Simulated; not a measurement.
# The antisite Cd_S in CdS (P6_3mc) at charge +2

Wanted: the geometry of Cd_S at charge +2 in CdS (P6_3mc), and the states that it brings. We take a cell of 72 host atoms with 1 S taken out and 1 Cd put in.

Calculated with an electronic-structure code; plane-wave PAW DFT, r2SCAN; relaxation and single points of a defect supercell at fixed charge in a uniform background.

### Step 1. Set-up

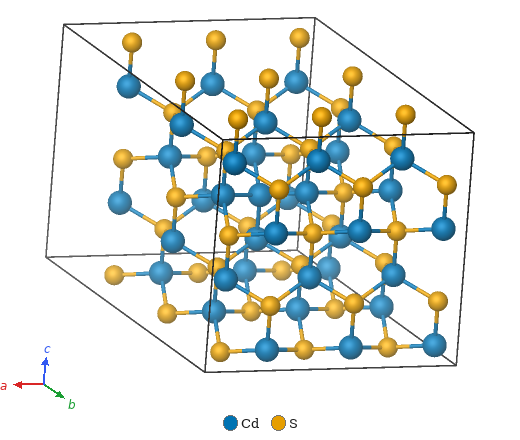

The starting structure, seen from a free direction (cadmium blue, sulfur orange). Some periodic images of atoms are drawn too.

The cell holds 72 atoms: 37 Cd and 35 S. Cell: a = 12.492 Å, b = 12.492 Å, c = 13.535 Å, α = 90.0°, β = 90.0°, γ = 120.0°. It derives from CdS (space group P6_3mc). Nearest the centre at fractional (0.556, 0.444, 0.438): Cd35 at 0.00 Å, Cd30 at 2.54 Å, Cd62 at 2.54 Å, Cd38 at 2.54 Å, Cd33 at 2.55 Å, S32 at 4.15 Å, S28 at 4.15 Å, S64 at 4.15 Å. The cell carries charge +2.

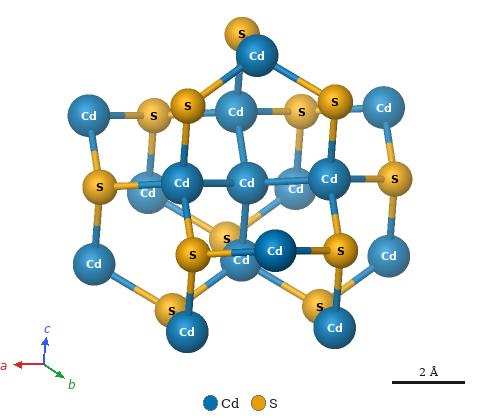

The atoms within 5 Å of the centre.

The host's dielectric constants go in as inputs: (6.29, 6.29, 6.38) for the electrons alone, (9.82, 9.82, 10.49) with the ions, computed on the host (DFPT, PBEsol, on the r2SCAN cell), and a cell off the functional's own equilibrium shifts the ionic part.

The cell's shortest repeat is 12.5 Å.

### Step 2. Geometry, r2SCAN

Each atom starts 0.05 Å or so off its site in a random direction: a symmetric start keeps its symmetry, and would miss off-centre moves and Jahn–Teller distortions. Forces are taken at one point at (¼, ¼, ¼). The cell holds 2 electrons fewer than the neutral one, with a uniform background that keeps it neutral on the whole.

The input, qp2.relax/input.yaml:

```yaml
crystal:
  lattice:
    - [12.49167814, -9.0e-08, 0.0]
    - [-6.245839, 10.81811065, 0.0]
    - [0.0, 0.0, 13.53501593]
  atoms:
    - { symbol: Cd, position: [0.22222222, 0.11111111, 0.25005261] }
    - { symbol: Cd, position: [0.11111111, 0.22222222, 5.261e-05] }
    - { symbol: S, position: [0.22222222, 0.11111111, 0.43844739] }
    - { symbol: S, position: [0.11111111, 0.22222222, 0.18844739] }
    - { symbol: Cd, position: [0.22222222, 0.11111111, 0.75005261] }
    - { symbol: Cd, position: [0.11111111, 0.22222222, 0.50005261] }
    - { symbol: S, position: [0.22222222, 0.11111111, 0.93844739] }
    - { symbol: S, position: [0.11111111, 0.22222222, 0.68844739] }
    - { symbol: Cd, position: [0.22222222, 0.44444444, 0.25005261] }
    - { symbol: Cd, position: [0.11111111, 0.55555556, 5.261e-05] }
    - { symbol: S, position: [0.22222222, 0.44444444, 0.43844739] }
    - { symbol: S, position: [0.11111111, 0.55555556, 0.18844739] }
    - { symbol: Cd, position: [0.22222222, 0.44444444, 0.75005261] }
    - { symbol: Cd, position: [0.11111111, 0.55555556, 0.50005261] }
    - { symbol: S, position: [0.22222222, 0.44444444, 0.93844739] }
    - { symbol: S, position: [0.11111111, 0.55555556, 0.68844739] }
    - { symbol: Cd, position: [0.22222222, 0.77777778, 0.25005261] }
    - { symbol: Cd, position: [0.11111111, 0.88888889, 5.261e-05] }
    - { symbol: S, position: [0.22222222, 0.77777778, 0.43844739] }
    - { symbol: S, position: [0.11111111, 0.88888889, 0.18844739] }
    - { symbol: Cd, position: [0.22222222, 0.77777778, 0.75005261] }
    - { symbol: Cd, position: [0.11111111, 0.88888889, 0.50005261] }
    - { symbol: S, position: [0.22222222, 0.77777778, 0.93844739] }
    - { symbol: S, position: [0.11111111, 0.88888889, 0.68844739] }
    - { symbol: Cd, position: [0.55555556, 0.11111111, 0.25005261] }
    - { symbol: Cd, position: [0.44444444, 0.22222222, 5.261e-05] }
    - { symbol: S, position: [0.55555556, 0.11111111, 0.43844739] }
    - { symbol: S, position: [0.44444444, 0.22222222, 0.18844739] }
    - { symbol: Cd, position: [0.55555556, 0.11111111, 0.75005261] }
    - { symbol: Cd, position: [0.44444444, 0.22222222, 0.50005261] }
    - { symbol: S, position: [0.55555556, 0.11111111, 0.93844739] }
    - { symbol: S, position: [0.44444444, 0.22222222, 0.68844739] }
    - { symbol: Cd, position: [0.55555556, 0.44444444, 0.25005261] }
    - { symbol: Cd, position: [0.44444444, 0.55555556, 5.261e-05] }
    - { symbol: Cd, position: [0.55555556, 0.44444444, 0.43844739] }
    - { symbol: S, position: [0.44444444, 0.55555556, 0.18844739] }
    - { symbol: Cd, position: [0.55555556, 0.44444444, 0.75005261] }
    - { symbol: Cd, position: [0.44444444, 0.55555556, 0.50005261] }
    - { symbol: S, position: [0.55555556, 0.44444444, 0.93844739] }
    - { symbol: S, position: [0.44444444, 0.55555556, 0.68844739] }
    - { symbol: Cd, position: [0.55555556, 0.77777778, 0.25005261] }
    - { symbol: Cd, position: [0.44444444, 0.88888889, 5.261e-05] }
    - { symbol: S, position: [0.55555556, 0.77777778, 0.43844739] }
    - { symbol: S, position: [0.44444444, 0.88888889, 0.18844739] }
    - { symbol: Cd, position: [0.55555556, 0.77777778, 0.75005261] }
    - { symbol: Cd, position: [0.44444444, 0.88888889, 0.50005261] }
    - { symbol: S, position: [0.55555556, 0.77777778, 0.93844739] }
    - { symbol: S, position: [0.44444444, 0.88888889, 0.68844739] }
    - { symbol: Cd, position: [0.88888889, 0.11111111, 0.25005261] }
    - { symbol: Cd, position: [0.77777778, 0.22222222, 5.261e-05] }
    - { symbol: S, position: [0.88888889, 0.11111111, 0.43844739] }
    - { symbol: S, position: [0.77777778, 0.22222222, 0.18844739] }
    - { symbol: Cd, position: [0.88888889, 0.11111111, 0.75005261] }
    - { symbol: Cd, position: [0.77777778, 0.22222222, 0.50005261] }
    - { symbol: S, position: [0.88888889, 0.11111111, 0.93844739] }
    - { symbol: S, position: [0.77777778, 0.22222222, 0.68844739] }
    - { symbol: Cd, position: [0.88888889, 0.44444444, 0.25005261] }
    - { symbol: Cd, position: [0.77777778, 0.55555556, 5.261e-05] }
    - { symbol: S, position: [0.88888889, 0.44444444, 0.43844739] }
    - { symbol: S, position: [0.77777778, 0.55555556, 0.18844739] }
    - { symbol: Cd, position: [0.88888889, 0.44444444, 0.75005261] }
    - { symbol: Cd, position: [0.77777778, 0.55555556, 0.50005261] }
    - { symbol: S, position: [0.88888889, 0.44444444, 0.93844739] }
    - { symbol: S, position: [0.77777778, 0.55555556, 0.68844739] }
    - { symbol: Cd, position: [0.88888889, 0.77777778, 0.25005261] }
    - { symbol: Cd, position: [0.77777778, 0.88888889, 5.261e-05] }
    - { symbol: S, position: [0.88888889, 0.77777778, 0.43844739] }
    - { symbol: S, position: [0.77777778, 0.88888889, 0.18844739] }
    - { symbol: Cd, position: [0.88888889, 0.77777778, 0.75005261] }
    - { symbol: Cd, position: [0.77777778, 0.88888889, 0.50005261] }
    - { symbol: S, position: [0.88888889, 0.77777778, 0.93844739] }
    - { symbol: S, position: [0.77777778, 0.88888889, 0.68844739] }
  host:
    repeats: [3, 3, 2]
    atoms:
      - { symbol: Cd, position: [0.66666667, 0.33333333, 0.50010522] }
      - { symbol: Cd, position: [0.33333333, 0.66666667, 0.00010522] }
      - { symbol: S, position: [0.66666667, 0.33333333, 0.87689478] }
      - { symbol: S, position: [0.33333333, 0.66666667, 0.37689478] }
total_charge: 2
basis:
  ecutwfc: 500
  xc_grid: 2
hamiltonian:
  xc: r2scan
  pseudopotentials: { kind: paw, paw: { folder: soft_1 } }
kpoints:
  mp_grid: { grid: [1, 1, 1], shift: [0.25, 0.25, 0.25] }
scf:
  occupations: { method: fixed }
  max_iter: 80
output:
  forces: true
  charged_corrections:
    epsilon: [6.29, 6.29, 6.38]
    static_epsilon: [9.82, 9.82, 10.49]
    defect_position: [0.555556, 0.444444, 0.438447]
relax:
  f_tol: 0.02
  max_steps: 80
  random_displacement: { amplitude: 0.05, seed: 1502 }
checkpoint:
  write: "../qp2.relax.run"
  compress: false
  write_wavefunctions: true
  write_every: 100000
```

Run with:

```console
> dft run input.yaml --threads 32 --pin off --max-ram 56524MiB --backend cuda --events-out ev --progress --plain --runs-dir out --max-vram 78GiB
```

Log:

```text
Engine: dft, aarch64-unknown-linux-gnu
[...]
Pseudopotential: Cd, paw, valence charge 20, recommended cutoff 500 eV (meta_gga), soft_1/Cd.paw
Pseudopotential: S, paw, valence charge 6, recommended cutoff 500 eV (meta_gga), soft_1/S.paw
Functional definition: r2SCAN
[...]
Crystal: 72 atoms, lattice volume = 1829.073 Å³
Basis set: ecut = 500 eV, 46549 PW (Γ), exchange–correlation on 192×192×200 points (8 copies of the dense FFT grid, shifted against one another)
Bands: 569, of which v1, the nominal top of the filled ones, is band 474 counted from 1 (473 counted from 0)
[...]
k-points: 1
[...]
Functional: x = r2scan, c = r2scan; τ floored in thin density (d = 2e-4 eV/Å³)
[...]
SCF iter   2: F=—  HF=-337695.928053 eV  |F-HF|=—  |Δ(HF+E_count)|=    2.53e0  Δρ=1.58e-2  dr2=3.74e0  dr2_τ=4.03e-1  ethr=2.03e-3  ⟨swp⟩=3.0  Hψ=773  notcnv=0  defer=93
[...]
SCF 1 converged in 8 iterations: F = -337696.835559 eV  dr2 = 2.47e-6
[...]
relax step   1: F+E_penalty+E_count = -337696.83555944 eV  Δ(F+E_penalty+E_count) = +0.000e0 eV  max|allowed force component| = 2.846e0 eV/Å  Δτ_max = 0.0000 Å  (8 SCF iters, dr2 threshold 1.00e-5 eV, [...]
[...]
SCF iter   2: F=—  HF=-337698.629185 eV  |F-HF|=—  |Δ(HF+E_count)|=    3.42e0  Δρ=2.20e-3  dr2=3.85e-2  dr2_τ=1.53e-2  ethr=8.91e-5  ⟨swp⟩=5.0  Hψ=1252  notcnv=0  defer=93
[...]
SCF iter   6: F=-337698.655981 eV  HF=-337698.655982 eV  |F-HF|=6.09e-7  |Δ(HF+E_count)|=   2.22e-5  Δρ=3.00e-5  dr2=2.00e-5  dr2_τ=4.27e-7  ethr=1.05e-8  ⟨swp⟩=3.0  Hψ=2013  notcnv=0
[...]
relax step   7: F+E_penalty+E_count = -337699.53838541 eV  Δ(F+E_penalty+E_count) = -1.068e-3 eV  max|allowed force component| = 7.611e-3 eV/Å  Δτ_max = 0.0295 Å  (7 SCF iters, accepted)
[...]
SCF 8 converged in 2 iterations: F = -337699.538385 eV  dr2 = 1.88e-8
[...]
SCF converged after 2 iterations
[...]
```

Wall time 12 s (1 × NVIDIA GB200 with 32 threads of Arm Neoverse V2, shared host); peak memory 2.8 GiB; 31 s of CPU time.

The steps of the relaxation:

| step | energy less that of the first step (eV) | largest force component (eV/Å) |
| --- | --- | --- |
| 1 | 0.0000 | 2.8460 |
| 2 | -1.8204 | 1.1908 |
| 3 | -2.5328 | 0.4302 |
| 4 | -2.6828 | 0.1250 |
| 5 | -2.7018 | 0.0239 |
| 6 | -2.7009 | 0.0509 |
| 7 | -2.7028 | 0.0076 |

Relaxation step 6 was tried and not accepted.

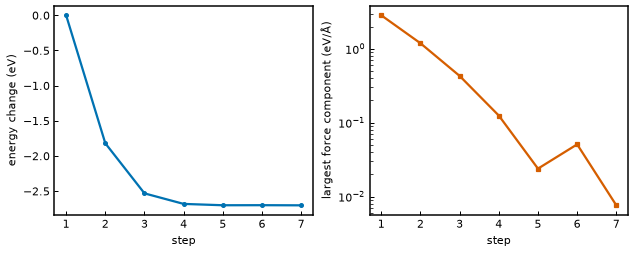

Energy and largest force along the relaxation.

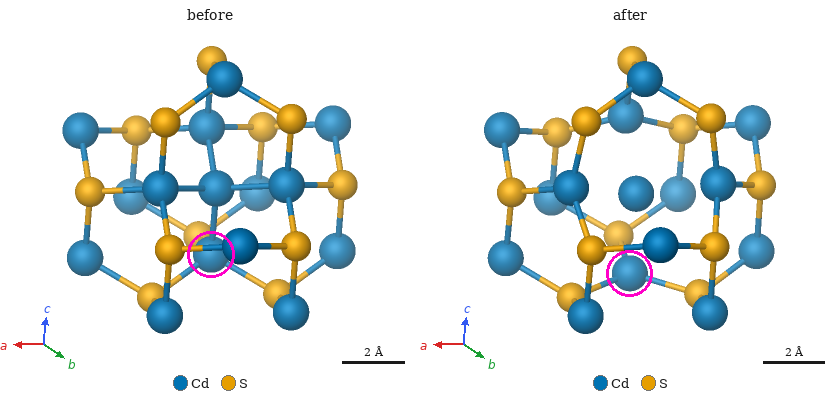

Before and after: the atoms that start within 5 Å of the centre. Cd33, which moves most, is ringed if it is among them.

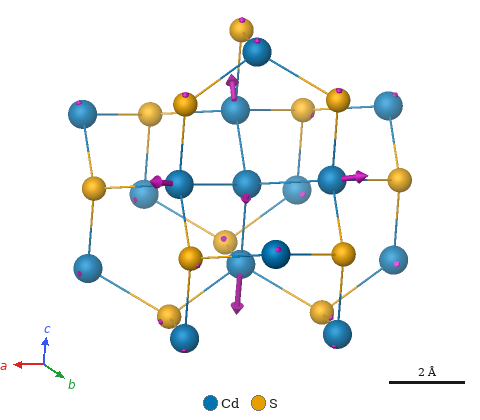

Displacements in the relaxation from the typed sites near the centre, exaggerated; the longest in the cell stands for 0.76 Å.

The atoms that moved most (Å, from the sites as typed, ahead of the random displacement):

| atom | dx | dy | dz | length |
| --- | --- | --- | --- | --- |
| Cd33 | 0.006 | -0.005 | -0.756 | 0.756 |
| Cd62 | 0.393 | 0.237 | 0.205 | 0.503 |
| Cd30 | -0.009 | -0.457 | 0.203 | 0.501 |
| Cd38 | -0.366 | 0.213 | 0.184 | 0.462 |
| Cd35 | -0.002 | 0.001 | -0.191 | 0.191 |
| Cd34 | -0.069 | 0.039 | -0.061 | 0.101 |
| Cd26 | -0.012 | -0.062 | -0.062 | 0.088 |
| S39 | -0.006 | 0.004 | 0.087 | 0.087 |

The largest force component ends at 0.0076 eV/Å, within the tolerance of 0.02 eV/Å. The energy fell by 2.70 eV, counted from the randomly displaced start.

Neighbours of Cd35 at the end:

```
atom  distance (Å)
Cd38         3.073
Cd30         3.114
Cd33         3.115
Cd62         3.117
 S36         4.042
 S60         4.045
 S28         4.048
 S59         4.166
 S27         4.168
 S43         4.169
 S11         4.169
  S3         4.178
 S67         4.178
```

### Step 3. Levels and charges at this geometry

The relaxed structure is kept and the sampling changed to a 2×2×2 shifted mesh. This run also reports how far each state near the gap is spread.

The sampling is now a 2×2×2 shifted mesh.

The input, qp2.point/input.yaml:

```yaml
crystal:
  checkpoint: "../qp2.relax.run"
  host: checkpoint
total_charge: 2
basis:
  ecutwfc: 500
  xc_grid: 2
hamiltonian:
  xc: r2scan
  pseudopotentials: { kind: paw, paw: { folder: soft_1 } }
kpoints:
  mp_grid: { grid: [2, 2, 2], shift: [0.5, 0.5, 0.5] }
scf:
  occupations: { method: fermi_dirac, width: 0.01 }
  max_iter: 80
output:
  forces: true
  eigenvalues: true
  charged_corrections:
    epsilon: [6.29, 6.29, 6.38]
    static_epsilon: [9.82, 9.82, 10.49]
    defect_position: [0.555556, 0.444444, 0.438447]
  eigenstates: { localisation: true }
  populations: true
checkpoint:
  read: "../qp2.relax.run"
  write: "../qp2.point.run"
  compress: false
  write_wavefunctions: false
  write_every: 100000
```

Log:

```text
crystal.checkpoint: the structure is that of <dir>, a `relax` run, at its step 7: its result, under r2scan at a charge of 2 e; 72 atoms read, 0 with a starting moment; crystal.structure_sha256 for thi [...]
[...]
Crystal: 72 atoms, lattice volume = 1829.073 Å³
Basis set: ecut = 500 eV, 46549 PW (Γ), exchange–correlation on 192×192×200 points (8 copies of the dense FFT grid, shifted against one another)
Bands: 569, of which v1, the nominal top of the filled ones, is band 474 counted from 1 (473 counted from 0)
[...]
SCF iter   2: F=—  HF=-337698.851563 eV  |F-HF|=—  |Δ(HF+E_count)|=   1.87e-2  Δρ=4.15e-4  dr2=3.13e-3  dr2_τ=7.26e-5  ethr=1.44e-6  ⟨swp⟩=2.0  Hψ=2580  notcnv=0
[...]
SCF iter   6: F=—  HF=-337698.877559 eV  |F-HF|=—  |Δ(HF+E_count)|=   1.68e-7  Δρ=2.87e-6  dr2=1.81e-7  dr2_τ=1.04e-8  ethr=2.05e-10  ⟨swp⟩=2.2  Hψ=4060  notcnv=0
SCF iter   7: F=-337698.877559 eV  HF=-337698.877559 eV  |F-HF|=5.24e-9  |Δ(HF+E_count)|=   2.68e-9  Δρ=7.07e-7  dr2=1.70e-8  dr2_τ=5.70e-10  ethr=1.05e-11  ⟨swp⟩=8.2  Hψ=9948  notcnv=0
SCF 1 converged in 7 iterations: F = -337698.877559 eV  dr2 = 1.70e-8
[...]
SCF converged after 7 iterations
[...]
--- Löwdin populations: 72 sites ---
[...]
spilling = 0.006890 (of n_electrons = 948.000000)
[...]
```

The job ended after 7.2 s (1 × NVIDIA GB200 with 32 threads; peak memory 4.3 GiB).

Under r2SCAN at a 2×2×2 shifted mesh the largest force component on this structure is 0.04 eV/Å.

From eigenstates.tsv, first k-point; energies on the run's zero. The participation number counts the atoms that a state is spread over, of 72; bands count from 0.

```
spin  band  energy (eV)  occupation  participation  largest share on  share
both   468        5.954        2.00           41.6               S72   0.05
both   469        6.016        2.00           42.3               S15   0.06
both   470        6.030        2.00           40.1               S31   0.06
both   471        6.057        2.00           38.1               S12   0.04
both   472        6.185        2.00           44.3               S55   0.04
both   473        6.239        2.00           39.8               S23   0.05
both   474        8.628        0.00           10.3              Cd35   0.24
both   475        8.839        0.00            8.2              Cd35   0.28
both   476        8.877        0.00            8.4              Cd35   0.29
both   477        9.303        0.00           49.0              Cd35   0.07
both   478        9.782        0.00           48.2              Cd37   0.06
```

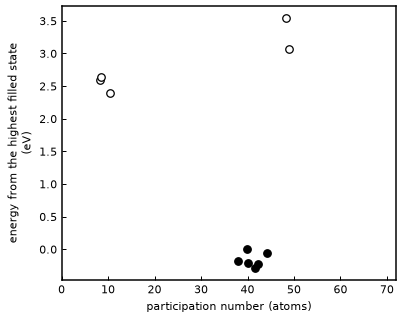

States next to the filling edge at the first k-point: energy against spread. Filled marks are occupied, open marks empty.

Under r2SCAN at the first k-point of a 2×2×2 shifted mesh, the highest filled state is spread over 40 of 72 atoms, and the lowest empty one, 2.39 eV above it, is spread over 10 of 72 atoms.

From the caveats of place-levels on the r2SCAN run of this state at a 2×2×2 shifted mesh, each cut to its opening words:

- charge +2: it parts from the run at its places by a charge that spreads by about 3 Å along one vector (1.9 Å or more is wide), by its potential at epsilon [6.29, 6.29, [...]
- charge +2: its displacements don't fall off away from the defect: farther atoms stand 0.027 Å off the host's places

### Step 4. Results

| Item | Value |
| --- | --- |
| charge | +2 |
| total moment | none, the run has no spin polarisation |
| energy gained in the first finished relaxation of this state as set up | 2.70 eV, from the randomly displaced start |
| largest displacement from the ideal sites | 0.76 Å |
| neighbours of Cd35 | Cd 3.07, Cd 3.11, Cd 3.12, Cd 3.12, S 4.04, S 4.04, S 4.05 Å |
| move of Cd35 off its site | 0.19 Å |
| highest filled state at the first k-point | spread over 40 of 72 atoms |
| lowest empty state at the first k-point | 2.39 eV above it, spread over 10 of 72 atoms |

**Reading.** At charge +2 the cell relaxes by 2.70 eV from its start (a figure that depends in part on that start) in its first finished relaxation; after the last one (r2SCAN) atoms stand up to 0.76 Å from the ideal sites; at the first k-point the highest filled state is spread over 40 of 72 atoms and the lowest empty one lies 2.39 eV above it. place-levels (r2SCAN) holds charge +2 at 0 μB, and puts (+2/+1) at 1.51 eV (no change of the lowest state) above the valence top, with a gap of 1.63 eV. The energy fell by 2.703 eV from the randomly displaced start; against the sites as typed, Cd33 ends farthest off, by 0.76 Å. Against a neutral run at the same places, place-levels reads the difference in charge as wide (2.96 Å where it is widest against the cell, wide from 1.87 Å); the carrier so read can be that of either run. What this leaves open: r2SCAN makes the gap too small and tends to spread out bound carriers; spin–orbit coupling, which can matter with heavy atoms, is left out.

[Logs are printed without paths, hosts, clocks, repeated set-up lines and the standing remarks that a program may print on its own settings, such as how far it seeks lower states.]

[Hosts, paths, dates, database ids (printed as entryN), source tags and the programs' standing remarks are cut or masked in the printed files.]

[A defect's name tells the site on which it was built; relaxed atoms can leave that site.]

[For some hosts the program warned that the k-mesh of the response run may be too coarse for force constants and the static dielectric constant; such warnings are not shown here.]
